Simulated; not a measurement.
# I_P in BP: formation energy and charge states

I on a P site (I_P) in BP (F4̄3m), in a supercell of 54 atoms. The total energies were computed with r²SCAN. Formation energies are given with chemical potentials of the pure elements. For P that is the P-rich limit. Other conditions shift all charge states alike, by an amount that depends on the compounds of I too. Each straight piece belongs to one charge state, whose charge is the slope; dots mark the transition levels.

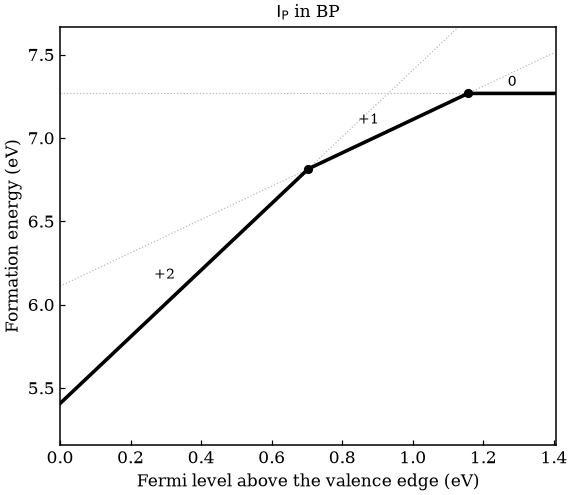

From the valence edge to the conduction edge the lowest charge state goes +2 → +1 → 0. The transition levels are ε(+2/+1) = 0.70 eV and ε(+1/0) = 1.16 eV above the valence edge.

Charge states from +2 to −1 were run. In charge state −1 carriers would sit in a band of the host, so it is left out. Charged states carry corrections for the periodic images and the potential's zero, of up to 1.75 eV. The gap is 1.41 eV in r²SCAN, as a rule still less than the measured one. The chemical potential of I is that of the pure element; where a compound with the host's elements holds it more firmly, the true limit is lower, which raises all these energies alike and leaves the levels alone.

Measured cost of this study's runs, whether or not they are used above, all on 4 threads of Arm Neoverse V1, shared host:

| run | level | formula | atoms | charge | k-mesh | cutoff | runs | wall time |
| --- | --- | --- | --- | --- | --- | --- | --- | --- |
| relaxation of atoms | r2SCAN, spin-polarised | B27P26I | 54 | -1 | 2×2×2 | 500 eV | 1 | 15 min |
| relaxation of atoms | r2SCAN | B27P26I | 54 | 0 | 2×2×2 | 500 eV | 1 | 3.5 min |
| relaxation of atoms | r2SCAN, spin-polarised | B27P26I | 54 | +1 | 2×2×2 | 500 eV | 1 | 8.4 min |
| relaxation of atoms | r2SCAN | B27P26I | 54 | +2 | 2×2×2 | 500 eV | 1 | 2.7 min |
| relaxation of atoms | r2SCAN, spin-polarised | B27P26I | 54 | 0 | 2×2×2 | 500 eV | 1 | 14 min |
| relaxation of atoms | r2SCAN | BP | 2 | 0 | 6×6×6 | 500 eV | 1 | 1.3 s |
| SCF and fields at the nuclei, from a saved state | r2SCAN, spin-polarised | B27P26I | 54 | -1 | 2×2×2 | 500 eV | 1 | 63 s |
| SCF, from a saved state | r2SCAN | B27P26I | 54 | 0 | 2×2×2 | 500 eV | 4 | 32 to 55 s each |
| SCF and fields at the nuclei, from a saved state | r2SCAN, spin-polarised | B27P26I | 54 | +1 | 2×2×2 | 500 eV | 1 | 75 s |
| SCF, from a saved state | r2SCAN | B27P26I | 54 | +2 | 2×2×2 | 500 eV | 1 | 32 s |
| SCF and fields at the nuclei, from a saved state | r2SCAN, spin-polarised | B27P26I | 54 | 0 | 2×2×2 | 500 eV | 1 | 73 s |
| SCF and bands | r2SCAN | BP | 2 | 0 | 6×6×6 | 500 eV | 1 | 2.1 s |
| place-levels (post-processing) | r2SCAN | B27P26I | 54 | 0 | – | – | 1 | 0.5 s |

Each time is that of one step. Some steps read the files of earlier runs, which need not all be listed here.
